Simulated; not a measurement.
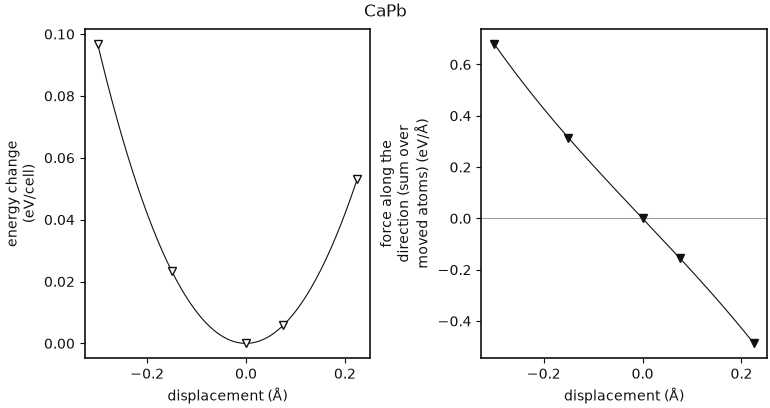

The figure shows the energy change and force along the direction (sum over moved atoms) against displacement for CaPb, space group P4/mmm (No. 123).

The given structure:
```xyz
2
Lattice="3.5666 0.0000 0.0000 0.0000 3.5666 0.0000 0.0000 0.0000 4.6275" Properties=species:S:1:pos:R:3 pbc="T T T"
Ca    0.0000    0.0000    0.0000
Pb    1.7833    1.7833    2.3138
```

Calculation: all atoms of one element of a crystal moved along a line, all else fixed, by plane-wave density functional theory with PAW datasets, free energies less that of the undisturbed cell; scalar-relativistic. Level: LDA, no spin polarisation.

wave cutoff 420 eV; k mesh 14×14×10; occupations Gaussian; smearing width 0.15 eV; k shift (0, 0, 0) (mesh steps); start as given; moved element Ca; direction (−0.5211, −0.5211, −0.676) (Cartesian unit vector).

### Does the undistorted structure sit at the bottom of the curve?

Yes: the energy rises on both sides of the starting structure, which is therefore a minimum along this path.

### How does the force along the direction (sum over moved atoms) vary with displacement?

It falls from 0.68 eV/Å at displacement −0.300 Å to −0.49 eV/Å at 0.225 Å, and changes sign near 0.00 Å.

Caveats: reference crystal is not relaxed.

Timing: 5 of the runs behind this (LDA single point; inputs of 2 atoms) needed 4.8 to 19 s of wall time each (median 18 s), on one thread (processor not recorded). The program was a development build.
